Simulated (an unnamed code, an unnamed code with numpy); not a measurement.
# Band extrema and thermoelectric coefficients of GaAs, part 2 of 2

Wanted: the gap, valleys, effective masses and constant-relaxation-time transport of GaAs.

unnamed code; DFT r2SCAN, scalar-relativistic, plane waves, PAW; PAW set soft_1.

So far, gap on the ground-state mesh (eV): step 2 (a first look on a coarse mesh) 1.02; step 3 (relaxing cell and atoms, k-mesh 8×8×8, smearing width 0.02 eV) 0.970. The relaxed cell has a = 5.665 Å (conventional setting).

### 6. Locating the extrema

An extremum need not lie on a mesh point. Small steps around each candidate give slope and curvature, and a Newton step moves towards the true extremum.

The input, input.yaml:

```yaml
crystal:
  lattice:
    - [0.0, 2.8326377942, 2.8326377942]
    - [2.8326377942, 0.0, 2.8326377942]
    - [2.8326377942, 2.8326377942, 0.0]
  atoms:
    - { symbol: Ga, position: [0.0, 0.0, 0.0] }
    - { symbol: As, position: [0.25, 0.25, 0.25] }
kpoints:
  mp_grid: { grid: [8, 8, 8] }
hamiltonian:
  xc: r2scan
  pseudopotentials: { kind: paw, paw: { folder: soft_1 } }
scf:
  occupations: { method: gaussian, width: 0.01 }
  n_extra_bands: 8
output:
  eigenvalues: true
  eigenstates:
    kpoints:
      - [0.0, 0.444444444, 0.444444444]
      - [0.0, 0.468500706, 0.468500706]
      - [0.024056261, 0.444444444, 0.468500706]
      - [0.024056261, 0.468500706, 0.444444444]
      - [0.017010345, 0.46145479, 0.478465135]
      - [-0.017010345, 0.46145479, 0.444444444]
      - [0.017010345, 0.478465135, 0.46145479]
      - [-0.017010345, 0.444444444, 0.46145479]
      - [0.034020691, 0.46145479, 0.46145479]
      - [0.0, 0.427434099, 0.46145479]
      - [0.0, 0.420388183, 0.420388183]
      - [-0.024056261, 0.444444444, 0.420388183]
      - [-0.024056261, 0.420388183, 0.444444444]
      - [-0.017010345, 0.427434099, 0.410423754]
      - [0.017010345, 0.427434099, 0.444444444]
      - [-0.017010345, 0.410423754, 0.427434099]
      - [0.017010345, 0.444444444, 0.427434099]
      - [-0.034020691, 0.427434099, 0.427434099]
      - [0.0, 0.46145479, 0.427434099]
checkpoint:
  read: start.run
  write: ck
  compress: false
  write_wavefunctions: false
  write_every: 100000
```

Started as:

```bash
dft run input.yaml --threads 4 --pin off --max-ram 9216MiB --backend cpu --events-out ev --progress --plain --runs-dir out
```

Numbers of over 12 decimals in the logs are rounded to 6 here.

Output:

```text
[...]
Crystal: 2 atoms, lattice volume = 45.457 Å³
Basis set: ecut = 500 eV, 1139 PW (Γ), exchange–correlation on 120×120×120 points (64 copies of the dense FFT grid, shifted against one another)
Bands: 22, of which v1, the nominal top of the filled ones, is band 14 counted from 1 (13 counted from 0)
Symmetry: 24 space group operations
[...]
k-points: 29 of 512 (time reversal used)
[...]
SCF iter   2: F=-8655.770116 eV  HF=-8655.770116 eV  |F-HF|=3.46e-11  |Δ(HF+E_count)|=   2.00e-8  Δρ=2.16e-7  dr2=3.38e-11  dr2_τ=2.00e-12  ethr=1.00e-12  ⟨swp⟩=4.9  Hψ=2231  notcnv=0
SCF 1 converged in 2 iterations: F = -8655.770116 eV  dr2 = 3.38e-11
[...]
SCF converged after 2 iterations
Free energy (F): -8655.770116 eV
[...]
Internal energy: -8655.770116 eV  (E = F + TS)
E sigma→0 (E₀):  -8655.770116 eV
Fermi energy:    8.079517 eV
[...]
--- Band table (eV; the first three rows and the last of 29) ---
  k-point 0: bands = [... 10 lower, -5.5645, 7.5945, 7.5945, 7.5945, 8.5644, 11.6459, 11.6459, 11.6459, ... 4 higher]
  k-point 1: bands = [... 10 lower, -5.3735, 5.6878, 7.3546, 7.3546, 9.5535, 12.0043, 12.0043, 12.1603, ... 4 higher]
  k-point 2: bands = [... 10 lower, -4.8423, 3.4219, 6.9004, 6.9004, 9.4112, 12.5443, 12.5443, 14.0294, ... 4 higher]
  k-point 28: bands = [... 10 lower, -2.9085, 0.8395, 3.9840, 4.1918, 12.6010, 12.6619, 13.4952, 14.0880, ... 4 higher]
```

It took 3.8 s on 4 threads of Intel Xeon at 2.50GHz (Skylake/Cascade Lake), shared host; peak memory 0.47 GiB; 12 s of CPU time.

### 7. Locating the extrema

input.yaml, the sections that differ from step 6:

```yaml
output:
  eigenvalues: true
  eigenstates:
    kpoints:
      - [0.0, 0.425225058, 0.425225058]
      - [0.0, 0.433243812, 0.433243812]
      - [0.008018754, 0.425225058, 0.433243812]
      - [0.008018754, 0.433243812, 0.425225058]
      - [0.005670115, 0.430895173, 0.436565289]
      - [-0.005670115, 0.430895173, 0.425225058]
      - [0.005670115, 0.436565289, 0.430895173]
      - [-0.005670115, 0.425225058, 0.430895173]
      - [0.01134023, 0.430895173, 0.430895173]
      - [0.0, 0.419554943, 0.430895173]
      - [0.0, 0.417206305, 0.417206305]
      - [-0.008018754, 0.425225058, 0.417206305]
      - [-0.008018754, 0.417206305, 0.425225058]
      - [-0.005670115, 0.419554943, 0.413884828]
      - [0.005670115, 0.419554943, 0.425225058]
      - [-0.005670115, 0.413884828, 0.419554943]
      - [0.005670115, 0.425225058, 0.419554943]
      - [-0.01134023, 0.419554943, 0.419554943]
      - [0.0, 0.430895173, 0.419554943]
# crystal, kpoints, hamiltonian, scf, checkpoint: as in step 6
```

Output:

```text
[...]
Crystal: 2 atoms, lattice volume = 45.457 Å³
Basis set: ecut = 500 eV, 1139 PW (Γ), exchange–correlation on 120×120×120 points (64 copies of the dense FFT grid, shifted against one another)
Bands: 22, of which v1, the nominal top of the filled ones, is band 14 counted from 1 (13 counted from 0)
Symmetry: 24 space group operations
[...]
k-points: 29 of 512 (time reversal used)
[...]
--- Band table (eV; the first three rows and the last of 29) ---
  k-point 0: bands = [... 10 lower, -5.5645, 7.5945, 7.5945, 7.5945, 8.5644, 11.6459, 11.6459, 11.6459, ... 4 higher]
  k-point 1: bands = [... 10 lower, -5.3735, 5.6878, 7.3546, 7.3546, 9.5535, 12.0043, 12.0043, 12.1603, ... 4 higher]
  k-point 2: bands = [... 10 lower, -4.8423, 3.4219, 6.9004, 6.9004, 9.4112, 12.5443, 12.5443, 14.0294, ... 4 higher]
  k-point 28: bands = [... 10 lower, -2.9085, 0.8395, 3.9840, 4.1918, 12.6010, 12.6619, 13.4952, 14.0880, ... 4 higher]
[key lines of the parts left out:]
SCF converged after 2 iterations
Free energy (F): -8655.770116 eV
Fermi energy:    8.079517 eV
```

It took 4 s on 4 threads; peak memory 0.48 GiB.

### 8. Curvature at the band edges

The curvature is taken from levels at small steps around each extremum, in 13 directions and at two step lengths.

input.yaml, the sections that differ from step 7:

```yaml
output:
  eigenvalues: true
  eigenstates:
    kpoints:
      - [0.0, 0.0, 0.0]
      - [0.0, 0.003606626, 0.003606626]
      - [0.003606626, 0.0, 0.003606626]
      - [0.003606626, 0.003606626, 0.0]
      - [0.00255027, 0.00255027, 0.00510054]
      - [-0.00255027, 0.00255027, 0.0]
      - [0.00255027, 0.00510054, 0.00255027]
      - [-0.00255027, 0.0, 0.00255027]
      [... 204 more points cut here ...]
# crystal, kpoints, hamiltonian, scf, checkpoint: as in step 7
```

Output:

```text
[...]
Crystal: 2 atoms, lattice volume = 45.457 Å³
Basis set: ecut = 500 eV, 1139 PW (Γ), exchange–correlation on 120×120×120 points (64 copies of the dense FFT grid, shifted against one another)
Bands: 22, of which v1, the nominal top of the filled ones, is band 14 counted from 1 (13 counted from 0)
Symmetry: 24 space group operations
[...]
k-points: 29 of 512 (time reversal used)
[...]
SCF iter   2: F=-8655.770116 eV  HF=-8655.770116 eV  |F-HF|=3.46e-11  |Δ(HF+E_count)|=   2.00e-8  Δρ=2.16e-7  dr2=3.38e-11  dr2_τ=2.00e-12  ethr=1.00e-12  ⟨swp⟩=4.9  Hψ=2231  notcnv=0
SCF 1 converged in 2 iterations: F = -8655.770116 eV  dr2 = 3.38e-11
[...]
SCF converged after 2 iterations
Free energy (F): -8655.770116 eV
[...]
Internal energy: -8655.770116 eV  (E = F + TS)
E sigma→0 (E₀):  -8655.770116 eV
Fermi energy:    8.079517 eV
[...]
--- Band table (eV; the first three rows and the last of 29) ---
  k-point 0: bands = [... 10 lower, -5.5645, 7.5945, 7.5945, 7.5945, 8.5644, 11.6459, 11.6459, 11.6459, ... 4 higher]
  k-point 1: bands = [... 10 lower, -5.3735, 5.6878, 7.3546, 7.3546, 9.5535, 12.0043, 12.0043, 12.1603, ... 4 higher]
  k-point 2: bands = [... 10 lower, -4.8423, 3.4219, 6.9004, 6.9004, 9.4112, 12.5443, 12.5443, 14.0294, ... 4 higher]
  k-point 28: bands = [... 10 lower, -2.9085, 0.8395, 3.9840, 4.1918, 12.6010, 12.6619, 13.4952, 14.0880, ... 4 higher]
```

It took 11 s on 4 threads; peak memory 0.5 GiB; 41 s of CPU time.

Numbers from this step:

```yaml
gap: 0.9699 eV
least_direct_gap_at_the_extrema: 0.9699 eV
```

Principal masses from central differences at 0.008 and 0.03 1/Å; none where several bands meet, where no mass tensor could be fitted or where the gap at the point is too small for a parabola. Band extrema:

```tsv
band	point	k1	k2	k3	valleys in the zone	degeneracy	E - E_VBM (eV)	direct gap there (eV)	m1 (m_e)	m2 (m_e)	m3 (m_e)	DOS mass of one valley (m_e)	conductivity mass (m_e)	non-parabolicity (1/eV)
conduction	Γ	0	0	0	1	1	0.9699	0.9699	0.0512	0.0512	0.0512	0.0512	0.0512	1.1
conduction	L	0	0	-0.5	4	1	1.359	2.534	0.109	0.109	1.72	0.274	0.159	0.31
conduction	Γ-X 0.85	0	0.4245	0.4245	6	1	1.717	4.371	0.215	0.215	1.01	0.36	0.291	-
valence	Γ	0	0	0	1	3	0	0.9699	-	-	-	-	-	-
```

Cartesian directions of the cell. Directional masses, by row:

```tsv
band	point	branch from the edge	offset from the edge (eV)	m along 100 (m_e)	m along 010 (m_e)	m along 001 (m_e)	m along 110 (m_e)	m along 101 (m_e)	m along 011 (m_e)	m along 111 (m_e)
conduction	Γ	1	0	0.0511	0.0511	0.0511	0.0512	0.0512	0.0512	0.0512
conduction	L	1	0	0.159	0.159	0.159	0.291	0.109	0.109	0.122
conduction	Γ-X 0.85	1	0	1.02	0.215	0.215	0.354	0.354	0.215	0.291
valence	Γ	1	0	0.341	0.341	0.341	2.34	2.34	2.34	0.794
valence	Γ	2	0	0.341	0.341	0.341	0.341	0.341	0.341	0.794
valence	Γ	3	0	0.0507	0.0507	0.0507	0.045	0.045	0.045	0.0434
```

Band alignment, in eV, zero at the valence-band maximum:

```tsv
	energy (eV)
conduction Γ	0.97
conduction L	1.36
conduction Γ-X 0.85	1.72
valence Γ	0.00
valence Γ	0.00
valence Γ	0.00
```

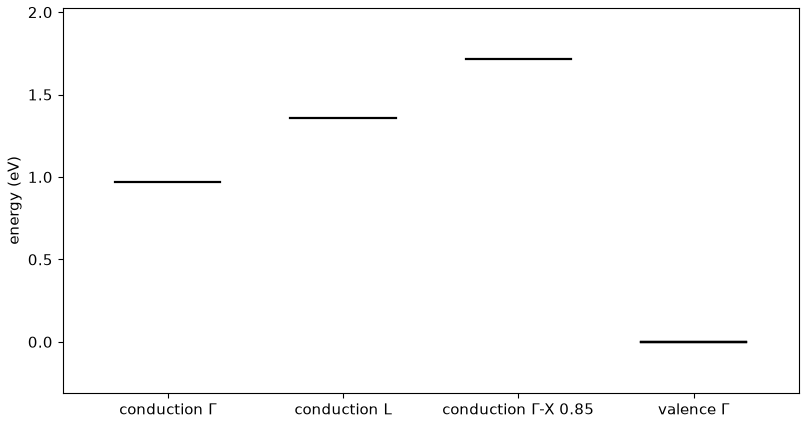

Band alignment.

The refined gap is 0.970 eV, within a few meV of the value on the ground-state mesh. The valence top is threefold here, which spin–orbit coupling would split.

### 9. Transport from the interpolated bands

Boltzmann transport with one relaxation time: doping only moves the chemical potential, and τ drops out of the Seebeck and Hall coefficients.

This step: DFT r2SCAN, scalar-relativistic, plane waves, PAW; PAW set soft_1 (unnamed code with numpy post-processing).

This step gave:

```
hole density-of-states mass at 300 K     : 1.09 m_e, all valleys
electron density-of-states mass at 300 K : 0.0606 m_e, all valleys; rough where light
gap used                                 : 0.9699 eV
```

Rigid bands, constant relaxation time; rows that the mesh does not resolve are left out; x, y and z agree. Transport, by row, the first 40 of 43 rows:

```tsv
T (K)	doping (cm^-3, + holes)	mu - E_VBM (eV)	S x (uV/K)	sigma/tau x (1/(Ω m s))	kappa_e/tau x (W/(m K s))	S² sigma/tau x (W/(m K² s))	R_H, B along z (cm³/C)	Lorenz number (1e-8 V²/K²)	conductivity mass (m_e)	minority/majority carriers	mean S with tau ~ 1/DOS (uV/K)
300	-1.00e21	1.759	-31.5	1.30e20	9.55e14	1.29e11	-0.00515	2.46	0.217	8.00e-32	15.1
300	-3.00e20	1.55	-44.8	4.84e19	3.41e14	9.71e10	-0.0179	2.35	0.175	8.70e-28	-21.4
300	-1.00e20	1.435	-74.7	1.90e19	1.39e14	1.06e11	-0.0579	2.43	0.148	2.30e-25	22.4
300	-3.00e19	1.345	-69	7.49e18	6.97e13	3.57e10	-0.207	3.1	0.113	2.40e-23	50.2
300	1.00e17	0.1461	734	7.20e15	4.39e10	3.88e9	77.2	2.03	0.391	5.40e-14	659.5
300	1.00e18	0.0863	535.9	7.21e16	4.39e11	2.07e10	7.71	2.03	0.391	5.40e-16	461.6
300	3.00e18	0.0573	441.8	2.17e17	1.32e12	4.24e10	2.56	2.03	0.39	5.80e-17	368.2
300	1.00e19	0.0242	340.1	7.30e17	4.40e12	8.45e10	0.756	2.01	0.386	4.90e-18	268.7
300	3.00e19	-0.0095	250.6	2.24e18	1.32e13	1.41e11	0.242	1.96	0.378	4.40e-19	186.9
300	1.00e20	-0.0567	157.6	7.80e18	4.42e13	1.94e11	0.0665	1.89	0.361	2.10e-20	120.5
300	3.00e20	-0.1266	79.5	2.38e19	1.48e14	1.51e11	0.02	2.07	0.355	4.70e-22	60.6
300	1.00e21	-0.2835	35.6	7.04e19	5.09e14	8.92e10	0.00547	2.41	0.401	3.30e-25	17.3
600	-1.00e21	1.742	-60.8	1.26e20	1.88e15	4.66e11	-0.00521	2.49	0.224	2.10e-16	9.5
600	-3.00e20	1.537	-88.7	4.70e19	6.63e14	3.70e11	-0.0181	2.35	0.18	3.80e-14	-12.6
600	-1.00e20	1.409	-126.8	1.84e19	2.90e14	2.95e11	-0.059	2.63	0.153	1.30e-12	51.4
600	-3.00e19	1.295	-130	7.03e18	1.50e14	1.19e11	-0.215	3.56	0.12	4.10e-11	21.2
600	-1.00e19	1.176	-118.2	3.05e18	5.92e13	4.26e10	-0.647	3.23	0.0924	1.20e-9	-42.9
600	-1.00e18	0.9752	-240.9	3.82e17	5.21e12	2.22e10	-6.38	2.27	0.0738	5.90e-7	-190.9
600	-1.00e17	0.8441	-430.4	3.93e16	5.08e11	7.28e9	-63.7	2.16	0.0718	7.50e-5	-381.1
600	1.00e17	0.3528	815.6	7.62e15	8.61e10	5.07e9	64.8	1.88	0.37	7.70e-5	717.8
600	1.00e18	0.2336	618	7.62e16	7.84e11	2.91e10	6.5	1.72	0.37	7.70e-7	566.7
600	3.00e18	0.1764	523.5	2.29e17	2.35e12	6.27e10	2.16	1.71	0.37	8.40e-8	472.8
600	1.00e19	0.113	420	7.63e17	7.86e12	1.35e11	0.647	1.72	0.369	7.40e-9	370.4
600	3.00e19	0.0527	326.2	2.30e18	2.38e13	2.44e11	0.213	1.73	0.368	7.70e-10	279.1
600	1.00e20	-0.0212	225.2	7.69e18	8.16e13	3.90e11	0.0621	1.77	0.366	5.50e-11	184.9
600	3.00e20	-0.1104	138.8	2.28e19	2.64e14	4.40e11	0.0197	1.93	0.37	3.30e-12	105
600	1.00e21	-0.2751	71.1	6.98e19	9.46e14	3.53e11	0.00544	2.26	0.404	4.10e-14	40.2
900	-1.00e21	1.717	-91	1.22e20	2.70e15	1.01e12	-0.00527	2.47	0.232	4.30e-11	2.6
900	-3.00e20	1.51	-129.9	4.49e19	9.87e14	7.58e11	-0.0185	2.44	0.188	2.10e-9	9.8
900	-1.00e20	1.367	-172.6	1.74e19	4.41e14	5.19e11	-0.0605	2.81	0.162	3.90e-8	28.8
900	-3.00e19	1.232	-195.7	6.41e18	2.11e14	2.46e11	-0.222	3.66	0.132	7.50e-7	-22.5
900	-1.00e19	1.112	-214.9	2.60e18	9.06e13	1.20e11	-0.685	3.88	0.109	1.10e-5	-84.7
900	-3.00e18	0.9917	-271.8	8.87e17	2.92e13	6.55e10	-2.28	3.65	0.0953	1.70e-4	-166.3
900	-1.00e18	0.8954	-349.2	3.11e17	1.01e13	3.79e10	-6.8	3.59	0.0907	0.0017	-250.1
900	-1.00e17	0.7225	-478.9	3.81e16	3.66e12	8.74e9	-54.6	10.7	-	0.14	-430.8
900	1.00e17	0.569	274.7	1.38e16	7.27e12	1.04e9	-37.7	58.3	-	0.14	-560.6
900	1.00e18	0.4017	652.9	7.56e16	2.46e12	3.22e10	5.74	3.62	0.374	0.0019	189.1
900	3.00e18	0.3164	569.3	2.25e17	3.93e12	7.28e10	2.01	1.94	0.376	2.10e-4	458.1
900	1.00e19	0.222	467	7.48e17	1.18e13	1.63e11	0.606	1.75	0.377	1.80e-5	414
900	3.00e19	0.1341	373	2.24e18	3.52e13	3.12e11	0.201	1.74	0.377	2.00e-6	325.9
```

Mean of the diagonal. Table of Seebeck coefficient by p-type doping:

```tsv
p-type doping (cm^-3)	300 K (μV/K)	600 K (μV/K)	900 K (μV/K)
1.0e17	734	816	275
1.0e18	536	618	653
3.0e18	442	524	569
1.0e19	340	420	467
3.0e19	251	326	373
1.0e20	158	225	271
3.0e20	79.5	139	183
1.0e21	35.6	71.1	103
```

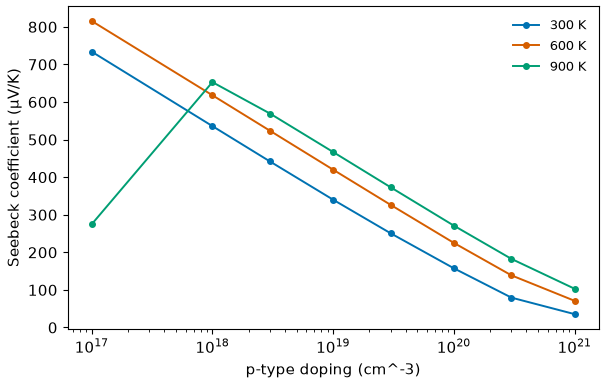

Seebeck coefficient against p-type doping.

Density of states against energy, zero at the valence-band maximum; read off at these points:

```tsv
energy (eV)	density of states (states/eV/cell)
-1.48	1.35
-1.40	1.31
-1.20	1.22
-1.00	0.768
-0.80	0.605
-0.60	0.456
-0.40	0.317
-0.20	0.209
0.00	0.014
0.20	0
0.40	0
0.60	0
0.80	0
1.00	0.001
1.20	0.00200
1.40	0.0470
1.60	0.124
1.80	0.291
2.00	0.574
2.20	0.802
2.40	1.13
```

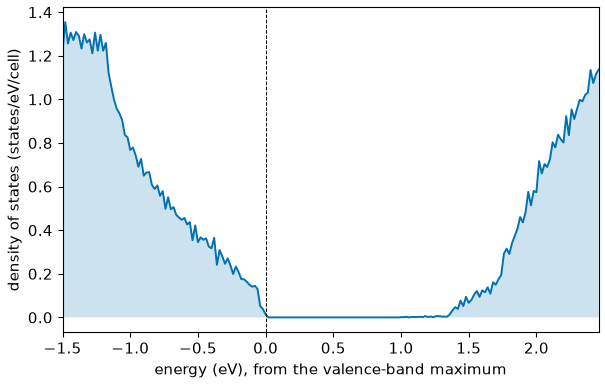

Density of states against energy.

The hot, lightly doped rows show conduction by both carriers. Its onset is set by the gap, which a semilocal level does not get right.

Settings: bands on 18×18×18 points, 1247 star functions (5 a point), sums on 108×108×108; no shift of the gap.

The thermal density-of-states mass of electrons, 0.061 mₑ, differs from 0.051 mₑ from the curvature and the valley count: the sum on the mesh is rough for so light a band.

### 10. Summary of results

```yaml
gap: 0.970 eV, direct
valence_band_maximum: Γ
conduction_band_minimum: Γ
electron_masses_m: 0.0512, 0.0512, 0.0512
hole_masses_along_100_from_the_top_branch_down_m: 0.341, 0.341, 0.0507
hole_masses_along_111_from_the_top_branch_down_m: 0.794, 0.794, 0.0434
seebeck_coefficient_at_300_k_p_type_1e19_cm_minus3_x_y_z: 340, 340, 340 µV/K
```

**Reading.** GaAs has a direct gap of 0.97 eV at this level, from Γ to Γ, with conductivity masses of 0.051 mₑ (from the curvature) for electrons and 0.39 mₑ (thermal average) for holes. The conduction valley is nearly isotropic. It turns non-parabolic quickly (1.1 per eV), so the mass rises with filling. The valence top is 3-fold degenerate, so holes have several branches whose masses depend on direction. Spin–orbit coupling, left out here, would split a branch off, which lowers the hole density of states and the p-type Seebeck coefficient. At 1e20 cm⁻³ and 300 K the power factor over τ is larger for holes, by a factor of 1.8; equal relaxation times are assumed, which favours heavy bands. At low doping and high temperature, carriers excited across this gap cut the Seebeck coefficient and raise the Lorenz number. In a two-band k·p picture mₑ/m* = 1 + E_P/E_g, which gives a Kane energy of 18 eV: the mass scales with the gap, so a level that opens the gap makes the electrons heavier. Between 1e17 and 1e18 cm⁻³ the Seebeck coefficient of holes falls by 198 µV/K, the (k/e) ln 10 = 198 µV/K a decade of a non-degenerate gas. Semilocal functionals usually give gaps that are too small, and light masses that are too light along with them. Spin–orbit coupling is left out, which can shift and split bands of the heavier elements. The PAW files were made for PBE, whichever functional acts on the valence electrons.

Comparison with the measured values:

```
                  quantity  measured           r2SCAN
    lattice constant a (Å)     5.653   5.665 (+0.2 %)
band gap (direct gap) (eV)     1.412  0.97 (-0.44 eV)
```

Measured values from pmc:9457441 (2022) and arxiv:0805.2212 (2008).

How well it matches: The lattice constant a is off by +0.2 %: good agreement. The band gap is off by -0.44 eV: a clear miss. Local and semilocal functionals usually give gaps below the measured ones. Zero-point and thermal motion shift the measured gap. The grades are ours: good and fair within 0.7 and 1.5 % for the lattice constant a. Zero-point motion and thermal expansion are not in the computed lattice constants.

[Launcher and loader lines and one remark on files are left out of these logs.]

[Logs are printed without paths, hosts, clocks, repeated set-up lines and the standing remarks that a program may print on its own settings, such as how far it seeks lower states.]

[Hosts, paths, dates, database ids (printed as entryN), source tags and the programs' standing remarks are cut or masked in the printed files.]
